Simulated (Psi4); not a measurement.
**CH2ClI (chloroiodomethane): MP2/def2-SVPD (core potential)**

What is the vertical ionisation energy of CH2ClI (chloroiodomethane) at MP2/def2-SVPD (core potential)? Input form: an ASE script.

The results are computed with Psi4 1.11.

1 further run of the same task is left out (set aside as unsound or not needed).

**Experimental background.**

Chloroiodomethane has been studied in the gas phase by photoionisation. Mass-analysed threshold ionisation in earlier work gave an adiabatic ionisation energy of 9.7506 ± 0.0006 eV [1]. The onset of the parent-ion yield, measured with synchrotron radiation on an effusive beam at 298 K, is 9.71 ± 0.01 eV [1]. The source regards the two as consistent [1], though they differ by 0.04 eV, more than the stated uncertainties. The electron is removed from the iodine nonbonding orbitals, leaving the cation in its ground state [1].

Photoionisation efficiency curves from the same beam experiment gave appearance energies for the fragment ions. Loss of iodine, forming CH₂Cl⁺, begins at 10.79 ± 0.01 eV, and loss of chlorine, forming CH₂I⁺, at 11.66 ± 0.03 eV [1]. The source attributes the former to direct breaking of the C–I bond [1]. Spin–orbit coupling in the free iodine atom lowers this threshold by roughly 0.3 eV relative to a calculation that omits it.

I⁺ appears at 13.15 ± 0.19 eV and ICl⁺ at 15.01 ± 0.02 eV [1]. Both lie above the adiabatic thresholds calculated for barrierless dissociation, ICl⁺ by much the more [1], and they are upper limits to the reaction energies.

For the electronic ground state, earlier experimental work gave a C–Cl length of 1.774 Å, a C–I length of 2.137 Å and a Cl–C–I angle of 112.5° [1].

Sources

[1] "VUV Photofragmentation of Chloroiodomethane: The Iso-CH2I–Cl and Iso-CH2Cl–I Radical Cation Formation" (2020, doi:10.1021/acs.jpca.0c05754)

The runs below aren't set against these values.

**1. The structure to begin with**

CH2ClI has 5 atoms, charge 0, and is taken as a singlet. As SMILES, `ClCI`. The coordinates come from a PBE0-D4/def2-TZVP relaxation.

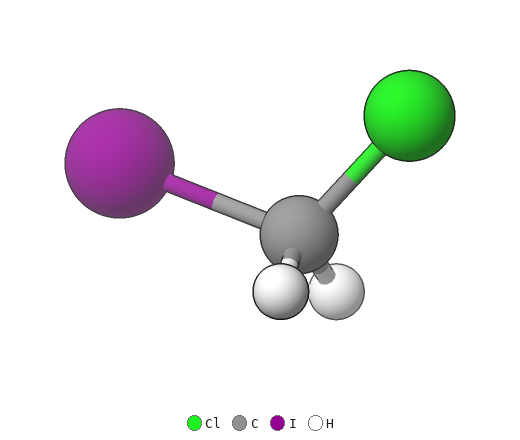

Viewed from a chosen angle; chlorine green, carbon grey, iodine purple, hydrogen white.

**2. A single-point energy at MP2/def2-SVPD (core potential)**

Input file run.py:

```python
import numpy as np
from ase.calculators.psi4 import Psi4
from ase import Atoms

a = Atoms(['Cl', 'C', 'I', 'H', 'H'], positions=[
    [-1.482060, 0.193760, 0.868050],
    [-0.060630, 0.102140, -0.155090],
    [1.553870, -1.000400, 0.702870],
    [0.310770, 1.105040, -0.335830],
    [-0.321930, -0.400540, -1.080000],
])
calc = Psi4(atoms=a, method='mp2', basis='def2-SVPD', memory='2200MB', num_threads=1, charge=0, multiplicity=1, label='calc')
calc.psi4.set_options({'puream': True, 'e_convergence': 1e-09, 'd_convergence': 1e-08, 'scf_type': 'pk', 'num_frozen_docc': 10, 'mp2_type': 'conv'})
a.calc = calc

print(f'energy: {a.get_potential_energy():.6f} eV')
```

On the command line:

```bash
$ python run.py
```

calc.dat:

```text
[...]
    !!!  WARNING: ECP capability is in beta. Please check occupations closely.  !!!
[...]
  Running in c1 symmetry.
[...]
  Nuclear repulsion =  160.591348916406702
[...]
  Multiplicity = 1
[...]
  Nalpha       = 25
  Nbeta        = 25
[...]
    Number of basis functions: 98
[...]
   @RHF iter   1:  -794.73982934621017   -2.33428e+00   6.72204e-03 ADIIS/DIIS
[...]
   @RHF iter  12:  -795.00353746615633   -2.31921e-11   6.12992e-09 DIIS
[...]
    Orbital Energies [Eh]
    ---------------------
    Doubly Occupied:
       1A   -104.821548     2A    -11.357454     3A    -10.581459
       4A     -8.056612     5A     -8.053070     6A     -8.052972
       7A     -7.747634     8A     -5.604479     9A     -5.591699
      10A     -5.591522    11A     -2.300095    12A     -2.294412
      13A     -2.294240    14A     -2.281042    15A     -2.281041
      16A     -1.163216    17A     -0.966417    18A     -0.844950
      19A     -0.666878    20A     -0.600753    21A     -0.541748
      22A     -0.461698    23A     -0.435370    24A     -0.377752
      25A     -0.377709
[...]
  @RHF Final Energy:  -795.00353746615633
   => Energetics <=
    Nuclear Repulsion Energy =            160.5913489164067016
    One-Electron Energy =               -1524.4982338890536084
    Two-Electron Energy =                 568.9033475064904906
    Total Energy =                       -795.0035374661563310
[...]
 Multipole Moments:
 ------------------------------------------------------------------------------------
     Multipole            Electronic (a.u.)      Nuclear  (a.u.)        Total (a.u.)
 ------------------------------------------------------------------------------------
 L = 1.  Multiply by 2.5417464519 to convert [e a0] to [Debye]
 Dipole X            :         52.7140220          -52.6038008            0.1102212
 Dipole Y            :        -24.7407157           24.9717911            0.2310754
 Dipole Z            :          5.2368133           -5.7980281           -0.5612148
 Magnitude           :                                                    0.6168521
[...]
	SCS-MP2 Total Energy (a.u.)        :  -795.41570228208695
	SOS-MP2 Total Energy (a.u.)        :  -795.40877883270355
	SCSN-MP2 Total Energy (a.u.)       :  -795.20468361854478
[...]
	SOS-PI-MP2 Total Energy (a.u.)     :  -795.43995124551486
[...]
	MP2 Total Energy (a.u.)            :  -795.42954918085400
[...]
```

Standard output:

```text
energy: -21644.740518 eV
```

Wall time 6.9 s (1 thread of AMD EPYC 7R43 (Zen 3), shared host); peak memory 0.58 GiB.

**3. The doublet cation**

Input file run_ase.py:

```python
import numpy as np
from ase.calculators.psi4 import Psi4
from ase import Atoms

atoms = Atoms(['Cl', 'C', 'I', 'H', 'H'], positions=[
    [-1.482060, 0.193760, 0.868050],
    [-0.060630, 0.102140, -0.155090],
    [1.553870, -1.000400, 0.702870],
    [0.310770, 1.105040, -0.335830],
    [-0.321930, -0.400540, -1.080000],
])
calc = Psi4(atoms=atoms, method='mp2', basis='def2-SVPD', memory='2200MB', num_threads=1, charge=1, multiplicity=2, label='calc', reference='uhf')
calc.psi4.set_options({'puream': True, 'e_convergence': 1e-09, 'd_convergence': 1e-08, 'scf_type': 'pk', 'num_frozen_docc': 10, 'mp2_type': 'conv', 'maxiter': 100})
atoms.calc = calc

print(f'energy: {atoms.get_potential_energy():.6f} eV')
```

On the command line:

```bash
$ python run_ase.py
```

calc.dat:

```text
[...]
    !!!  WARNING: ECP capability is in beta. Please check occupations closely.  !!!
[...]
  Running in c1 symmetry.
[...]
  Nuclear repulsion =  160.591348916406702
[...]
  Multiplicity = 2
[...]
  Nalpha       = 25
  Nbeta        = 24
[...]
    Number of basis functions: 98
[...]
   @UHF iter   1:  -794.25978997641607   -1.85424e+00   7.48726e-03 ADIIS/DIIS
[...]
   @UHF iter  27:  -794.66687927855526   -9.13928e-10   6.48928e-09 DIIS
[...]
   @S^2 Observed:                7.611288124E-01
[...]
    Orbital Energies [Eh]
    ---------------------
    Alpha Occupied:
       1A   -105.005725     2A    -11.573309     3A    -10.764828
       4A     -8.240009     5A     -8.235901     6A     -8.235802
       7A     -8.059195     8A     -5.920473     9A     -5.906223
      10A     -5.893969    11A     -2.612941    12A     -2.611045
      13A     -2.598772    14A     -2.589943    15A     -2.588240
      16A     -1.358601    17A     -1.235612    18A     -1.088867
      19A     -0.880828    20A     -0.799145    21A     -0.765238
      22A     -0.713146    23A     -0.658993    24A     -0.638656
      25A     -0.629065
    Alpha Virtual:
[...]
  @UHF Final Energy:  -794.66687927855526
   => Energetics <=
    Nuclear Repulsion Energy =            160.5913489164067016
    One-Electron Energy =               -1512.2260613513299177
    Two-Electron Energy =                 556.9678331563678739
    Total Energy =                       -794.6668792785552569
  UHF NO Occupations:
  HONO-2 :   23  A 1.9982476
  HONO-1 :   24  A 1.9964636
[...]
 Multipole Moments:
 ------------------------------------------------------------------------------------
     Multipole            Electronic (a.u.)      Nuclear  (a.u.)        Total (a.u.)
 ------------------------------------------------------------------------------------
 L = 1.  Multiply by 2.5417464519 to convert [e a0] to [Debye]
 Dipole X            :         53.0905722          -52.6038008            0.4867713
 Dipole Y            :        -24.8405229           24.9717911            0.1312682
 Dipole Z            :          5.1185839           -5.7980281           -0.6794442
 Magnitude           :                                                    0.8460627
[...]
	SCS-MP2 Total Energy (a.u.)        :  -795.05289023754938
	SOS-MP2 Total Energy (a.u.)        :  -795.01795051371585
	SCSN-MP2 Total Energy (a.u.)       :  -794.85136102039633
[...]
	SOS-PI-MP2 Total Energy (a.u.)     :  -795.07646238624250
[...]
	MP2 Total Energy (a.u.)            :  -795.06425781268968
[...]
```

Standard output:

```text
energy: -21634.800434 eV
```

Wall time 11 s (1 thread of AMD EPYC 7R43 (Zen 3), shared host); peak memory 0.57 GiB.

**4. Summary of results**

At MP2/def2-SVPD (core potential), 10 core orbitals frozen:

```
                                                                  quantity          value
                                              singlet CH2ClI: total energy  -795.42955 Eh
                       singlet CH2ClI: HOMO energy (Hartree–Fock orbitals)      -10.28 eV
                       singlet CH2ClI: LUMO energy (Hartree–Fock orbitals)        1.28 eV
                     singlet CH2ClI: HOMO–LUMO gap (Hartree–Fock orbitals)       11.56 eV
              singlet CH2ClI: correlation energy (10 core orbitals frozen)     -426.0 mEh
                                              doublet cation: total energy  -795.06426 Eh
doublet cation: HOMO energy (Hartree–Fock orbitals) (highest over α and β)      -16.91 eV
 doublet cation: LUMO energy (Hartree–Fock orbitals) (lowest over α and β)       -8.13 eV
              doublet cation: correlation energy (10 core orbitals frozen)     -397.4 mEh
                         doublet cation: ⟨S²⟩ of the reference determinant          0.761
                        vertical ionisation energy (to the doublet cation)       9.940 eV
```

In words: Removing an electron at fixed nuclei costs 9.94 eV (959 kJ/mol).
